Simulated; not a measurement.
# Heat capacity of cubic BN from its phonons

BN in the cubic space group F4̄3m, with a = 3.580 Å. The phonons behind the curve were computed with LDA from force constants that density-functional perturbation theory gave on 4 × 4 × 4 wavevectors (a plane-wave cutoff of 420 eV and 12 × 12 × 12 k-points), at the computed lattice constants.

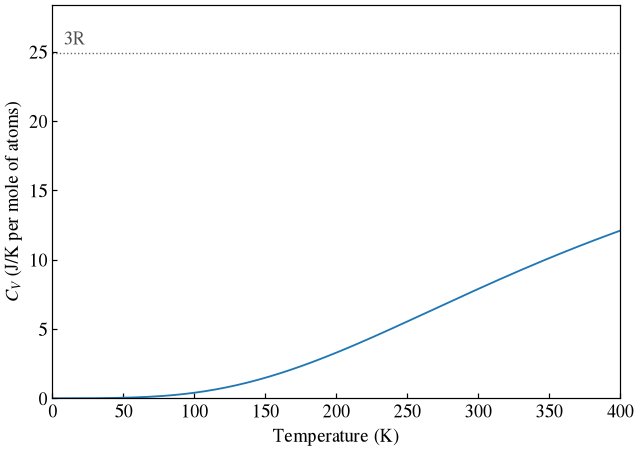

At 300 K the heat capacity is 7.9 J/K per mole of atoms, 32 % of the classical 3R = 24.9. The highest phonon frequency is 1296 cm⁻¹, which corresponds to 1865 K: far below that temperature the stiffest modes are hardly excited. All of this is harmonic, at constant volume.

Run time: 28 s on 8 threads of Arm Neoverse N1, shared host (DFPT phonons, LDA, BN, 2 atoms, k-mesh 12×12×12, cutoff 420 eV, q-mesh 4×4×4).
